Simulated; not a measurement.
# X-ray emission from the valence band of MoTe₂

MoTe₂ in the hexagonal space group P6₃/mmc, a = 3.518 Å and c = 13.974 Å. Calculated with the r²SCAN functional (a plane-wave cutoff of 500 eV and 12 × 12 × 2 k-points); the density of states was taken on 18 × 18 × 4 k-points. Each emission line was made from the density of states around the emitting atom, broadened by 0.2 eV (Gaussian, full width) and by the core hole's lifetime, without transition matrix elements; energies count from the valence-band top, not from the core level.

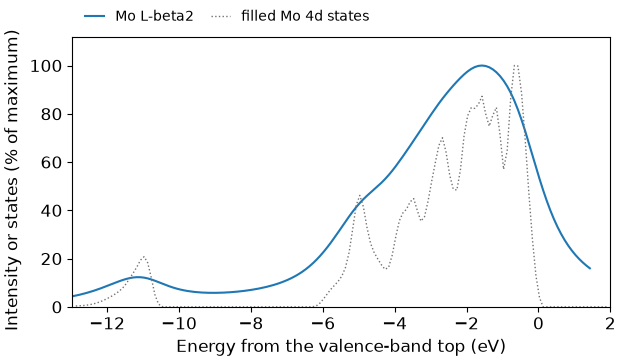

The maximum: Mo L-beta2 at −1.6 eV. Each line shows only some of the states around its own atom: Mo L-beta2 the d states of Mo.

The run has no spin–orbit coupling, which matters for Te.

Cost of the run (SCF, bands and DOS, r2SCAN, Te2Mo, 6 atoms, k-mesh 12×12×2, cutoff 500 eV, dense mesh 18×18×4): 45 s of wall time on 4 threads of Arm Neoverse V2, shared host.
